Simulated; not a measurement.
# ZnO (P6_3mc): O_i (6-fold void), q = 0

Wanted: the geometry of O_i (6-fold void) at charge 0 in ZnO (P6_3mc), and the states that it brings. We take a cell of 72 host atoms with 1 O put in.

Calculated with an electronic-structure code; plane-wave PAW DFT, r2SCAN; relaxation and single points of a defect supercell.

**1. The structure**

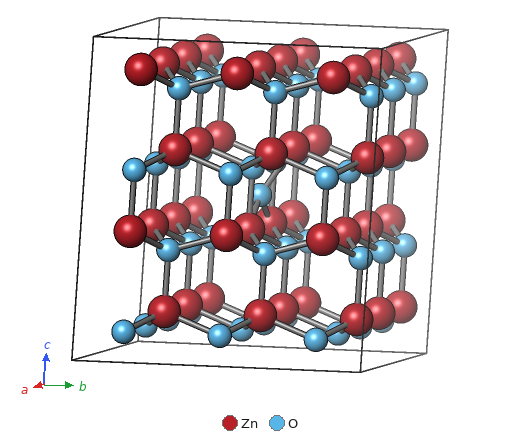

The starting structure, seen from a free direction (zinc red, oxygen blue). Some periodic images of atoms are drawn too.

The cell holds 73 atoms: 36 Zn and 37 O. Its edges and angles: a = 9.705 Å, b = 9.705 Å, c = 10.424 Å, α = 90.0°, β = 90.0°, γ = 120.0°. It derives from ZnO (space group P6_3mc). Nearest the centre at fractional (0.719, 0.772, 0.345): O73 at 0.00 Å, Zn70 at 1.89 Å, O68 at 1.89 Å, O67 at 1.90 Å, O43 at 1.90 Å, Zn65 at 1.90 Å, Zn41 at 1.90 Å, Zn62 at 2.92 Å.

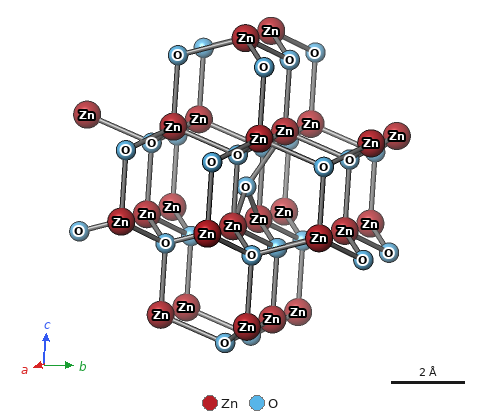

The atoms within 5 Å of the centre.

The host's dielectric constants go in as inputs: (5.30, 5.30, 5.34) for the electrons alone, (10.07, 10.07, 10.93) with the ions, from a response run on this crystal (DFPT, PBEsol) at that run's own cell.

The cell's shortest repeat is 9.7 Å.

**2. Relaxing the atoms, r2SCAN**

Each atom starts 0.05 Å or so off its site in a random direction: a symmetric start keeps its symmetry, and would miss off-centre moves and Jahn–Teller distortions. Forces are taken at one point at (¼, ¼, ¼).

q0.relax/input.yaml reads:

```yaml
crystal:
  lattice:
    - [9.70468648, 0.0, 0.0]
    - [-4.85234324, 8.40450503, 0.0]
    - [0.0, 0.0, 10.424417]
  atoms:
    - { symbol: Zn, position: [0.22222222, 0.11111111, 0.25020876] }
    - { symbol: Zn, position: [0.11111111, 0.22222222, 0.00020876] }
    - { symbol: O, position: [0.22222222, 0.11111111, 0.43994624] }
    - { symbol: O, position: [0.11111111, 0.22222222, 0.18994624] }
    - { symbol: Zn, position: [0.22222222, 0.11111111, 0.75020876] }
    - { symbol: Zn, position: [0.11111111, 0.22222222, 0.50020876] }
    - { symbol: O, position: [0.22222222, 0.11111111, 0.93994624] }
    - { symbol: O, position: [0.11111111, 0.22222222, 0.68994624] }
    - { symbol: Zn, position: [0.22222222, 0.44444444, 0.25020876] }
    - { symbol: Zn, position: [0.11111111, 0.55555556, 0.00020876] }
    - { symbol: O, position: [0.22222222, 0.44444444, 0.43994624] }
    - { symbol: O, position: [0.11111111, 0.55555556, 0.18994624] }
    - { symbol: Zn, position: [0.22222222, 0.44444444, 0.75020876] }
    - { symbol: Zn, position: [0.11111111, 0.55555556, 0.50020876] }
    - { symbol: O, position: [0.22222222, 0.44444444, 0.93994624] }
    - { symbol: O, position: [0.11111111, 0.55555556, 0.68994624] }
    - { symbol: Zn, position: [0.22222222, 0.77777778, 0.25020876] }
    - { symbol: Zn, position: [0.11111111, 0.88888889, 0.00020876] }
    - { symbol: O, position: [0.22222222, 0.77777778, 0.43994624] }
    - { symbol: O, position: [0.11111111, 0.88888889, 0.18994624] }
    - { symbol: Zn, position: [0.22222222, 0.77777778, 0.75020876] }
    - { symbol: Zn, position: [0.11111111, 0.88888889, 0.50020876] }
    - { symbol: O, position: [0.22222222, 0.77777778, 0.93994624] }
    - { symbol: O, position: [0.11111111, 0.88888889, 0.68994624] }
    - { symbol: Zn, position: [0.55555556, 0.11111111, 0.25020876] }
    - { symbol: Zn, position: [0.44444444, 0.22222222, 0.00020876] }
    - { symbol: O, position: [0.55555556, 0.11111111, 0.43994624] }
    - { symbol: O, position: [0.44444444, 0.22222222, 0.18994624] }
    - { symbol: Zn, position: [0.55555556, 0.11111111, 0.75020876] }
    - { symbol: Zn, position: [0.44444444, 0.22222222, 0.50020876] }
    - { symbol: O, position: [0.55555556, 0.11111111, 0.93994624] }
    - { symbol: O, position: [0.44444444, 0.22222222, 0.68994624] }
    - { symbol: Zn, position: [0.55555556, 0.44444444, 0.25020876] }
    - { symbol: Zn, position: [0.44444444, 0.55555556, 0.00020876] }
    - { symbol: O, position: [0.55555556, 0.44444444, 0.43994624] }
    - { symbol: O, position: [0.44444444, 0.55555556, 0.18994624] }
    - { symbol: Zn, position: [0.55555556, 0.44444444, 0.75020876] }
    - { symbol: Zn, position: [0.44444444, 0.55555556, 0.50020876] }
    - { symbol: O, position: [0.55555556, 0.44444444, 0.93994624] }
    - { symbol: O, position: [0.44444444, 0.55555556, 0.68994624] }
    - { symbol: Zn, position: [0.55555556, 0.77777778, 0.25020876] }
    - { symbol: Zn, position: [0.44444444, 0.88888889, 0.00020876] }
    - { symbol: O, position: [0.55555556, 0.77777778, 0.43994624] }
    - { symbol: O, position: [0.44444444, 0.88888889, 0.18994624] }
    - { symbol: Zn, position: [0.55555556, 0.77777778, 0.75020876] }
    - { symbol: Zn, position: [0.44444444, 0.88888889, 0.50020876] }
    - { symbol: O, position: [0.55555556, 0.77777778, 0.93994624] }
    - { symbol: O, position: [0.44444444, 0.88888889, 0.68994624] }
    - { symbol: Zn, position: [0.88888889, 0.11111111, 0.25020876] }
    - { symbol: Zn, position: [0.77777778, 0.22222222, 0.00020876] }
    - { symbol: O, position: [0.88888889, 0.11111111, 0.43994624] }
    - { symbol: O, position: [0.77777778, 0.22222222, 0.18994624] }
    - { symbol: Zn, position: [0.88888889, 0.11111111, 0.75020876] }
    - { symbol: Zn, position: [0.77777778, 0.22222222, 0.50020876] }
    - { symbol: O, position: [0.88888889, 0.11111111, 0.93994624] }
    - { symbol: O, position: [0.77777778, 0.22222222, 0.68994624] }
    - { symbol: Zn, position: [0.88888889, 0.44444444, 0.25020876] }
    - { symbol: Zn, position: [0.77777778, 0.55555556, 0.00020876] }
    - { symbol: O, position: [0.88888889, 0.44444444, 0.43994624] }
    - { symbol: O, position: [0.77777778, 0.55555556, 0.18994624] }
    - { symbol: Zn, position: [0.88888889, 0.44444444, 0.75020876] }
    - { symbol: Zn, position: [0.77777778, 0.55555556, 0.50020876] }
    - { symbol: O, position: [0.88888889, 0.44444444, 0.93994624] }
    - { symbol: O, position: [0.77777778, 0.55555556, 0.68994624] }
    - { symbol: Zn, position: [0.88888889, 0.77777778, 0.25020876] }
    - { symbol: Zn, position: [0.77777778, 0.88888889, 0.00020876] }
    - { symbol: O, position: [0.88888889, 0.77777778, 0.43994624] }
    - { symbol: O, position: [0.77777778, 0.88888889, 0.18994624] }
    - { symbol: Zn, position: [0.88888889, 0.77777778, 0.75020876] }
    - { symbol: Zn, position: [0.77777778, 0.88888889, 0.50020876] }
    - { symbol: O, position: [0.88888889, 0.77777778, 0.93994624] }
    - { symbol: O, position: [0.77777778, 0.88888889, 0.68994624] }
    - { symbol: O, position: [0.719085, 0.771503, 0.345078] }
  host:
    repeats: [3, 3, 2]
    atoms:
      - { symbol: Zn, position: [0.66666667, 0.33333333, 0.50041752] }
      - { symbol: Zn, position: [0.33333333, 0.66666667, 0.00041752] }
      - { symbol: O, position: [0.66666667, 0.33333333, 0.87989248] }
      - { symbol: O, position: [0.33333333, 0.66666667, 0.37989248] }
basis:
  ecutwfc: 500
  xc_grid: 2
hamiltonian:
  xc: r2scan
  pseudopotentials: { kind: paw, paw: { folder: soft_1 } }
kpoints:
  mp_grid: { grid: [1, 1, 1], shift: [0.25, 0.25, 0.25] }
scf:
  occupations: { method: fixed }
  max_iter: 80
output:
  forces: true
  charged_corrections:
    epsilon: [5.3, 5.3, 5.34]
    static_epsilon: [10.07, 10.07, 10.93]
    defect_position: [0.719085, 0.771503, 0.345078]
relax:
  f_tol: 0.02
  max_steps: 80
  random_displacement: { amplitude: 0.05, seed: 3953 }
checkpoint:
  write: "../q0.relax.run"
  compress: false
  write_wavefunctions: true
  write_every: 100000
```

Launch:

```console
> dft run input.yaml --threads 4 --pin off --max-ram 15073MiB --backend cpu --events-out ev --progress --plain --runs-dir out
```

Numbers of over 12 decimals in the logs are rounded to 6 here.

The program printed:

```text
[... repeated set-up lines and file paths are left out, and long positions are rounded to six places ...]
Engine: dft, aarch64-unknown-linux-gnu
Pseudopotentials: kind: paw
Pseudopotential: Zn, paw, valence charge 12, recommended cutoff 500 eV (meta_gga), soft_1/Zn.paw
Pseudopotential: O, paw, valence charge 6, recommended cutoff 500 eV (meta_gga), soft_1/O.paw
Functional definition: r2SCAN
  parameter k0 = 0.174
  parameter k1 = 0.065
  parameter a1 = 4.9479
  exchange = r2scan_x(k0 = k0, k1 = k1, a1 = a1)
  correlation = r2scan_c
Crystal: 73 atoms, lattice volume = 850.248 Å³
Basis set: ecut = 500 eV, 21561 PW (Γ), exchange–correlation on 144×144×160 points (8 copies of the dense FFT grid, shifted against one another)
Bands: 400, of which v1, the nominal top of the filled ones, is band 327 counted from 1 (326 counted from 0)
Symmetry: 1 space group operations
k-points: 1
Non-local potential: Zn, projectors of the file, l = 0: 2, l = 1: 2, l = 2: 3, l = 3: 1
Non-local potential: O, projectors of the file, l = 0: 2, l = 1: 2, l = 2: 1
PAW form: soft (Blöchl's): semilocal exchange-correlation on the pseudo side does not see the compensation charge
PAW frozen core: Zn, regenerated for the run's functional (the file was generated under x = pbe(κ = 0.804, μ = 0.219515), c = pbe(β = 0.066725))
PAW frozen core: O, regenerated for the run's functional (the file was generated under x = pbe(κ = 0.804, μ = 0.219515), c = pbe(β = 0.066725))
PAW one-centre angular grid: Zn, 590 points (default); XC on 160 Gauss nodes
PAW one-centre angular grid: O, 302 points (default); XC on 160 Gauss nodes
Initial density: superposition of atomic densities (chi_scale 0.1, normalization cell, long waves kept (reshape's long-wave potential 0.38 eV rms))
Initial wavefunctions: pseudopotential atomic-orbital guess
Functional: x = r2scan, c = r2scan; τ floored in thin density (d = 2e-4 eV/Å³)
SCF iter   1: F=—  HF=-140797.666539 eV  |F-HF|=—  |Δ(HF+E_count)|=         —  Δρ=1.32e-1  dr2=1.06e2  dr2_τ=2.21e0  ethr=3.10e-3  ⟨swp⟩=4.0  Hψ=1460  notcnv=0  defer=71
preconditioner: auto → Resta (q_TF=auto, 2.612 Å⁻¹)  ε∞=5.8  [insulator: Δε(μ)=0.284 eV  Ē_g=14.867 eV  n_scr=242 (ndim 8)  ℏωp=32.6 eV  f_vac=0.000  ε∞_Penn≈5.8]
SCF iter   2: F=—  HF=-140779.919355 eV  |F-HF|=—  |Δ(HF+E_count)|=    1.77e1  Δρ=5.07e-2  dr2=1.84e1  dr2_τ=2.41e0  ethr=3.10e-3  ⟨swp⟩=5.0  Hψ=776  notcnv=0  defer=71
SCF iter   3: F=—  HF=-140777.197976 eV  |F-HF|=—  |Δ(HF+E_count)|=    2.72e0  Δρ=2.88e-2  dr2=5.26e0  dr2_τ=3.47e-1  ethr=2.82e-3  ⟨swp⟩=5.0  Hψ=770  notcnv=0  defer=69
SCF iter   4: F=—  HF=-140777.664787 eV  |F-HF|=—  |Δ(HF+E_count)|=   4.67e-1  Δρ=2.89e-2  dr2=4.74e0  dr2_τ=3.88e-1  ethr=8.04e-4  ⟨swp⟩=3.0  Hψ=766  notcnv=0  defer=71
SCF iter   5: F=—  HF=-140777.158591 eV  |F-HF|=—  |Δ(HF+E_count)|=   5.06e-1  Δρ=1.42e-2  dr2=9.19e-1  dr2_τ=3.89e-2  ethr=7.25e-4  ⟨swp⟩=3.0  Hψ=664  notcnv=0  defer=71
SCF iter   6: F=—  HF=-140777.373739 eV  |F-HF|=—  |Δ(HF+E_count)|=   2.15e-1  Δρ=2.24e-2  dr2=2.27e0  dr2_τ=1.47e-1  ethr=1.40e-4  ⟨swp⟩=3.0  Hψ=664  notcnv=0  defer=71  recentre
SCF iter   7: F=—  HF=-140777.254897 eV  |F-HF|=—  |Δ(HF+E_count)|=   1.19e-1  Δρ=1.03e-2  dr2=3.55e-1  dr2_τ=2.38e-2  ethr=1.40e-4  ⟨swp⟩=3.0  Hψ=766  notcnv=0  defer=71
SCF iter   8: F=—  HF=-140777.240691 eV  |F-HF|=—  |Δ(HF+E_count)|=   1.42e-2  Δρ=2.19e-3  dr2=2.01e-2  dr2_τ=1.06e-3  ethr=5.44e-5  ⟨swp⟩=2.0  Hψ=663  notcnv=0  defer=71
SCF iter   9: F=—  HF=-140777.240742 eV  |F-HF|=—  |Δ(HF+E_count)|=   5.08e-5  Δρ=3.27e-3  dr2=3.84e-2  dr2_τ=1.66e-3  ethr=3.07e-6  ⟨swp⟩=2.0  Hψ=663  notcnv=0  defer=71
SCF iter  10: F=—  HF=-140777.239930 eV  |F-HF|=—  |Δ(HF+E_count)|=   8.12e-4  Δρ=1.46e-3  dr2=7.94e-3  dr2_τ=3.68e-4  ethr=3.07e-6  ⟨swp⟩=2.0  Hψ=663  notcnv=0  defer=71
SCF iter  11: F=—  HF=-140777.240603 eV  |F-HF|=—  |Δ(HF+E_count)|=   6.74e-4  Δρ=3.72e-4  dr2=5.94e-4  dr2_τ=5.91e-5  ethr=1.21e-6  ⟨swp⟩=2.0  Hψ=662  notcnv=0  defer=66
SCF iter  12: F=—  HF=-140777.240705 eV  |F-HF|=—  |Δ(HF+E_count)|=   1.01e-4  Δρ=8.55e-4  dr2=2.43e-3  dr2_τ=1.03e-4  ethr=9.07e-8  ⟨swp⟩=2.0  Hψ=662  notcnv=0  defer=66
SCF iter  13: F=—  HF=-140777.240600 eV  |F-HF|=—  |Δ(HF+E_count)|=   1.05e-4  Δρ=2.53e-4  dr2=2.45e-4  dr2_τ=9.21e-6  ethr=9.07e-8  ⟨swp⟩=2.0  Hψ=661  notcnv=0  defer=66
SCF iter  14: F=-140777.240589 eV  HF=-140777.240588 eV  |F-HF|=2.20e-7  |Δ(HF+E_count)|=   1.15e-5  Δρ=2.30e-5  dr2=2.44e-6  dr2_τ=2.26e-7  ethr=1.53e-9  ⟨swp⟩=3.0  Hψ=1356  notcnv=0
SCF 1 converged in 14 iterations: F = -140777.240589 eV  dr2 = 2.44e-6
  greatest PAW one-centre occupation: 0.989 electrons in one spin orbital (limit 2), on the Zn atom at site 69 (counted from 0), in its partial waves of l = 2
relax step   1: F+E_penalty+E_count = -140777.24058852 eV  Δ(F+E_penalty+E_count) = +0.000e0 eV  max|allowed force component| = 4.164e0 eV/Å  Δτ_max = 0.0000 Å  (14 SCF iters, dr2 threshold 1.00e-5 eV, accepted)
[... the SCF cycles and remarks between the steps are left out from here to the last step ...]
relax step   2: F+E_penalty+E_count = -140779.41384731 eV  Δ(F+E_penalty+E_count) = -2.173e0 eV  max|allowed force component| = 1.969e0 eV/Å  Δτ_max = 0.1420 Å  (9 SCF iters, dr2 threshold 1.00e-4 eV, accepted)
relax step   3: F+E_penalty+E_count = -140780.48436637 eV  Δ(F+E_penalty+E_count) = -1.071e0 eV  max|allowed force component| = 5.065e-1 eV/Å  Δτ_max = 0.1949 Å  (7 SCF iters, dr2 threshold 1.00e-4 eV, accepted)
relax step   4: F+E_penalty+E_count = -140780.78060076 eV  Δ(F+E_penalty+E_count) = -2.962e-1 eV  max|allowed force component| = 1.215e0 eV/Å  Δτ_max = 0.2000 Å  (9 SCF iters, dr2 threshold 1.70e-5 eV, accepted)
relax step   5: F+E_penalty+E_count = -140780.97135694 eV  Δ(F+E_penalty+E_count) = -1.908e-1 eV  max|allowed force component| = 1.487e0 eV/Å  Δτ_max = 0.0985 Å  (6 SCF iters, dr2 threshold 9.77e-5 eV, accepted)
relax step   6: F+E_penalty+E_count = -140781.23626947 eV  Δ(F+E_penalty+E_count) = -2.649e-1 eV  max|allowed force component| = 1.501e0 eV/Å  Δτ_max = 0.1312 Å  (6 SCF iters, dr2 threshold 1.00e-4 eV, accepted)
relax step   7: F+E_penalty+E_count = -140781.59581053 eV  Δ(F+E_penalty+E_count) = -3.595e-1 eV  max|allowed force component| = 1.684e0 eV/Å  Δτ_max = 0.1995 Å  (6 SCF iters, dr2 threshold 1.00e-4 eV, accepted)
relax step   8: F+E_penalty+E_count = -140781.91699371 eV  Δ(F+E_penalty+E_count) = -3.212e-1 eV  max|allowed force component| = 6.468e-1 eV/Å  Δτ_max = 0.2000 Å  (7 SCF iters, dr2 threshold 1.00e-4 eV, accepted)
relax step   9: F+E_penalty+E_count = -140782.06954204 eV  Δ(F+E_penalty+E_count) = -1.525e-1 eV  max|allowed force component| = 2.216e-1 eV/Å  Δτ_max = 0.2000 Å  (7 SCF iters, dr2 threshold 6.17e-5 eV, accepted)
relax step  10: F+E_penalty+E_count = -140782.12366093 eV  Δ(F+E_penalty+E_count) = -5.412e-2 eV  max|allowed force component| = 2.336e-1 eV/Å  Δτ_max = 0.2000 Å  (8 SCF iters, dr2 threshold 5.77e-6 eV, accepted)
relax step  11: F+E_penalty+E_count = -140782.16832551 eV  Δ(F+E_penalty+E_count) = -4.466e-2 eV  max|allowed force component| = 2.089e-1 eV/Å  Δτ_max = 0.2000 Å  (7 SCF iters, dr2 threshold 6.41e-6 eV, accepted)
relax step  12: F+E_penalty+E_count = -140782.19972297 eV  Δ(F+E_penalty+E_count) = -3.140e-2 eV  max|allowed force component| = 2.848e-1 eV/Å  Δτ_max = 0.1950 Å  (6 SCF iters, dr2 threshold 3.49e-5 eV, accepted)
relax step  13: F+E_penalty+E_count = -140782.21523363 eV  Δ(F+E_penalty+E_count) = -1.551e-2 eV  max|allowed force component| = 2.445e-2 eV/Å  Δτ_max = 0.0885 Å  (5 SCF iters, dr2 threshold 6.49e-5 eV, accepted)
relax step  14: F+E_penalty+E_count = -140782.21525318 eV  Δ(F+E_penalty+E_count) = -1.955e-5 eV  max|allowed force component| = 2.385e-2 eV/Å  Δτ_max = 0.0000 Å  (5 SCF iters, accepted)
SCF iter   1: F=—  HF=-140782.210339 eV  |F-HF|=—  |Δ(HF+E_count)|=         —  Δρ=1.51e-3  dr2=5.92e-3  dr2_τ=2.23e-2  ethr=6.47e-6  ⟨swp⟩=5.0  Hψ=907  notcnv=0  defer=71
SCF iter   2: F=—  HF=-140782.214725 eV  |F-HF|=—  |Δ(HF+E_count)|=   4.39e-3  Δρ=7.50e-4  dr2=1.12e-3  dr2_τ=1.59e-4  ethr=9.05e-7  ⟨swp⟩=2.0  Hψ=765  notcnv=0  defer=71
SCF iter   3: F=—  HF=-140782.215046 eV  |F-HF|=—  |Δ(HF+E_count)|=   3.22e-4  Δρ=2.58e-4  dr2=2.01e-4  dr2_τ=3.35e-5  ethr=1.71e-7  ⟨swp⟩=3.0  Hψ=661  notcnv=0  defer=69
SCF iter   4: F=—  HF=-140782.215109 eV  |F-HF|=—  |Δ(HF+E_count)|=   6.28e-5  Δρ=4.24e-5  dr2=9.94e-6  dr2_τ=5.89e-7  ethr=3.08e-8  ⟨swp⟩=3.0  Hψ=661  notcnv=0  defer=67
SCF iter   5: F=—  HF=-140782.215817 eV  |F-HF|=—  |Δ(HF+E_count)|=   7.08e-4  Δρ=1.50e-5  dr2=1.77e-6  dr2_τ=9.73e-8  ethr=1.52e-9  ⟨swp⟩=2.0  Hψ=660  notcnv=0  defer=67
SCF iter   6: F=—  HF=-140782.215817 eV  |F-HF|=—  |Δ(HF+E_count)|=   1.36e-7  Δρ=8.63e-6  dr2=4.79e-7  dr2_τ=1.50e-8  ethr=2.70e-10  ⟨swp⟩=2.0  Hψ=660  notcnv=0  defer=67
SCF iter   7: F=-140782.215817 eV  HF=-140782.215817 eV  |F-HF|=1.83e-8  |Δ(HF+E_count)|=   9.49e-8  Δρ=2.42e-6  dr2=6.12e-8  dr2_τ=2.25e-9  ethr=1.53e-11  ⟨swp⟩=3.0  Hψ=1392  notcnv=0
SCF 15 converged in 7 iterations: F = -140782.215817 eV  dr2 = 6.12e-8
relax step  15: F+E_penalty+E_count = -140782.21581681 eV  Δ(F+E_penalty+E_count) = -5.636e-4 eV  max|allowed force component| = 8.844e-3 eV/Å  Δτ_max = 0.0158 Å  (7 SCF iters, accepted)
NSCF: frozen V_eff on 1 k-points
the band table was solved once a step of the walk had ended and its energy, with any forces and stress, was formed, with the checks that follow a solve (1570 applications of the Hamiltonian). They found nothing against the state; [...]
iter 1 solved again at ethr=9.35e-12 eV; its pass at ethr=3.10e-3 eV (dr2=6.12e-8 eV) is discarded
SCF iter   1: F=—  HF=-140782.215817 eV  |F-HF|=—  |Δ(HF+E_count)|=         —  Δρ=2.42e-6  dr2=6.11e-8  dr2_τ=2.26e-9  ethr=9.35e-12  ⟨swp⟩=1.0  Hψ=1109  notcnv=0
SCF iter   2: F=-140782.215817 eV  HF=-140782.215817 eV  |F-HF|=6.90e-9  |Δ(HF+E_count)|=   1.14e-9  Δρ=1.40e-6  dr2=2.72e-8  dr2_τ=5.23e-10  ethr=9.35e-12  ⟨swp⟩=3.0  Hψ=1058  notcnv=0
SCF 16 converged in 2 iterations: F = -140782.215817 eV  dr2 = 2.72e-8
NSCF: frozen V_eff on 1 k-points
the band table was solved once a step of the walk had ended and its energy, with any forces and stress, was formed, with the checks that follow a solve (1139 applications of the Hamiltonian). They found nothing against the state; [...]
SCF converged after 2 iterations
Free energy (F): -140782.215817 eV
Harris-Foulkes:  -140782.215817 eV  (|F-HF|=6.90e-9)
Internal energy: -140782.215817 eV  (E = F + TS)
E sigma→0 (E₀):  -140782.215817 eV
Fermi energy:    7.119133 eV
--- Per-component energies (eV) ---
  E_band       = 897.151259
  E_kinetic    = 11519.785927
  E_local      = -80213.195449  (includes V_loc(G=0)·N_el)
  E_nonlocal   = 31869.618158
  E_hartree    = 30247.428654
  E_xc         = -5118.558763
  E_vxc        = -5591.910221  (∫ρ·V_xc dr)
  E_paw        = -75171.637290  (= ΣΔE_a)
  E_vpaw       = -17511.792902  (= ΣTr[D̂ρ^β])
  E_aug_tail   = 0.011827  (compensation charges beyond the density's cutoff)
  E_vtau       = 329.777114  (kinetic-family band-sum trace: ∫τ·v_τ [+ j·A + Jᵃ·Aᵃ] dr)
  E_ewald      = -53907.912852
  E_core_change = -7.756029  (= ΣΔE_core)
  E_smearing   = -0.000000  (= −TS)
  E_closure    = 0.000000  (closes the sum)
  Σ components = -140782.215817   (vs F -140782.215817, Δ=0.00e0)
--- Forces (eV/Å), atoms counted from 1 ---
  atom   1  Zn     0.00027583    -0.00068120     0.00392602
  atom   2  Zn    -0.00045348    -0.00001304     0.00341296
  [... 35 atoms left out ...]
  atom  38  Zn     0.00119449     0.00022015    -0.00268714
  [... 2 atoms left out ...]
  atom  41  Zn     0.00177879     0.00092792     0.00186642
  [... 1 atom left out ...]
  atom  43  O     -0.00332861     0.00021842    -0.00011265
  [... 16 atoms left out ...]
  atom  60  O      0.00174679    -0.00087345    -0.00311179
  [... 1 atom left out ...]
  atom  62  Zn    -0.00355298     0.00047665    -0.00673645
  [... 2 atoms left out ...]
  atom  65  Zn    -0.00266821    -0.00121424     0.00161857
  [... 1 atom left out ...]
  atom  67  O     -0.00140100     0.00077809     0.00070283
  atom  68  O     -0.00049761     0.00195163    -0.00098150
  [... 1 atom left out ...]
  atom  70  Zn    -0.00259759     0.00133263    -0.00407390
  [... 2 atoms left out ...]
  atom  73  O      0.00748579    -0.00270560     0.00918094
  max |Σ_I F_I| component: 2.62e-2 eV/Å
--- Band table (eV) ---
  k-point 0: bands = ["-15.2162", "-12.0484", "-11.9305", "-11.9073", [... 392 left out ...] "17.8578", "17.8811", "17.9114", "17.9905"]
--- Relaxed structure (15 steps of the walk, 15 accepted, 0 SCFs on fresh bases) ---
  F+E_penalty+E_count = -140782.21581681 eV   max|allowed force component| = 8.844e-3 eV/Å
  atoms:
    - { symbol: Zn, position: [0.218160, 0.107998, 0.248294] }
    - { symbol: Zn, position: [0.108703, 0.223122, 0.000854] }
    [... 35 atoms left out ...]
    - { symbol: Zn, position: [0.442827, 0.557363, 0.498257] }
    [... 2 atoms left out ...]
    - { symbol: Zn, position: [0.555782, 0.778975, 0.248219] }
    [... 1 atom left out ...]
    - { symbol: O, position: [0.543881, 0.777381, 0.437536] }
    [... 16 atoms left out ...]
    - { symbol: O, position: [0.775436, 0.551908, 0.182266] }
    [... 1 atom left out ...]
    - { symbol: Zn, position: [0.762643, 0.527113, 0.511098] }
    [... 2 atoms left out ...]
    - { symbol: Zn, position: [0.886383, 0.778429, 0.219369] }
    [... 1 atom left out ...]
    - { symbol: O, position: [0.912926, 0.751652, 0.497267] }
    - { symbol: O, position: [0.771842, 0.892867, 0.176932] }
    [... 1 atom left out ...]
    - { symbol: Zn, position: [0.759434, 0.905134, 0.503982] }
    [... 2 atoms left out ...]
    - { symbol: O, position: [0.852460, 0.811892, 0.395967] }
```

The job ended after 7.7 min (4 threads of Arm Neoverse V2, shared host; peak memory 2.9 GiB; 30 min of CPU time).

(Continued in part 2 of 2.)

[Logs are printed without paths, hosts, clocks, repeated set-up lines and the standing remarks that a program may print on its own settings, such as how far it seeks lower states.]

[Hosts, paths, dates, database ids (printed as entryN), source tags and the programs' standing remarks are cut or masked in the printed files.]

[A defect's name tells the site on which it was built; relaxed atoms can leave that site.]

[For some hosts the program warned that the k-mesh of the response run may be too coarse for force constants and the static dielectric constant; such warnings are not shown here.]
